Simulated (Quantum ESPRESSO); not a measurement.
## CoTe: energy over the lowest against total spin moment, fitted and tested on a withheld row

The database entry behind the starting cell differs from later determinations by our own check (0.1 to 0.3 % short, probably kX units), so it need not match the best structure at ambient conditions.

System: CoTe, 2 Co and 2 Te in the cell, space group P6_3/mmc. Cell as run: a = 3.886, b = 3.886, c = 5.360 Å, angles 90.0, 90.0, 120.0°, 4 atoms. From the study “Fixed-spin-moment curve of CoTe”.

Method: PBEsol with U = 3.5 eV on Co d; plane waves with GBRV 1.5 PBEsol potentials (Quantum ESPRESSO 7.5). Settings shared by all rows: cutoff 544.23 eV, 6×6×6 k-mesh, fermi-dirac occupations, smearing width 0.1 eV. All runs start parallel; opposed orders may lie lower.

The table, with one value held back:

| total spin moment (μB a cell) | energy over the lowest (meV a cell) |
| --- | --- |
| 0 | 827.5 |
| 0.597 | 737.0 |
| 1.194 | ? |
| 1.791 | 164.9 |
| 2.3824 | 0.0 |
| 2.388 | 0.0 |
| 2.985 | 57.2 |
| 3.582 | 200.4 |

**Question.** Fit the rows given and predict the energy over the lowest at total spin moment = 1.194 μB a cell.

**Law.** Time reversal makes the energy at fixed moment even in the moment, so it is expanded as a Landau series in M². In symbols, E = c0 + c2 M² + c4 M⁴ + c6 M⁶, with energy over the lowest in meV a cell.

**Fit.** Least squares on 7 rows gives c0 = 835.054, c2 = -311.778, c4 = 35.898 and c6 = -1.2042.

```csv
total spin moment (μB a cell),computed,fit,computed − fit
0,827.5,835.05,-7.55
0.597,737.0,728.44,8.56
1.791,164.9,164.59,0.31
2.3824,0.0,1.73,-1.73
2.388,0.0,1.19,-1.19
2.985,57.2,55.21,1.99
3.582,200.4,200.89,-0.49
```

The fit has a minimum at M = 2.53 μB a cell. Its quadratic term is negative, which makes M = 0 a maximum of the fitted curve.

**Prediction.** At total spin moment = 1.194 μB a cell the law predicts 460.04 meV a cell. The computed value is 486.8 meV a cell, 26.76 above the prediction (5.8 % of it). The row lies between fitted rows, so this is an interpolation. The miss is 6 times the rms residual of the fit, 4.46.

So the prediction fails: the law follows the fitted rows but not this one.

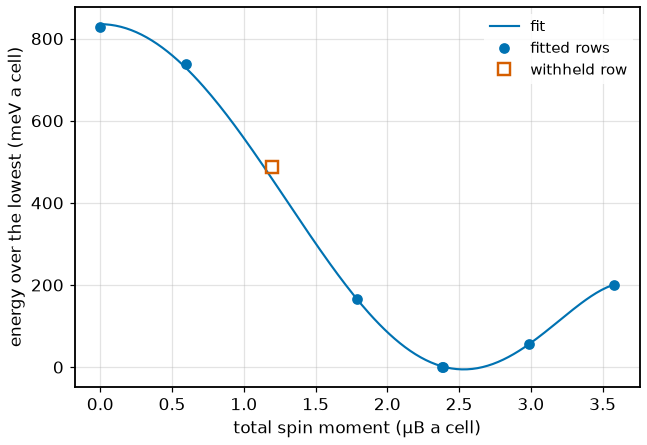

The rows, the fitted law and the withheld row.

Measured cost of this study's runs, whether or not they are used above (Quantum ESPRESSO's pw.x, SCF, PBEsol+U, spin-polarised, CoTe, 4 atoms, k-mesh 6×6×6, cutoff 544.2 eV): 8 runs, 55 to 79 s each, on 2 MPI ranks of Arm Neoverse V2, shared host.

[Logs and program files are shortened in this print: banners, set-up blocks, solver, clock and traceback lines can be left out without a mark of their own.]

[Logs are printed without paths, hosts, clocks, repeated set-up lines and the standing remarks that a program may print on its own settings, such as how far it seeks lower states.]

[Hosts, paths, dates, database ids (printed as entryN), source tags and the programs' standing remarks are cut or masked in the printed files.]

[Where a cell is said to come from a database of computed structures, the database is the Materials Project.]
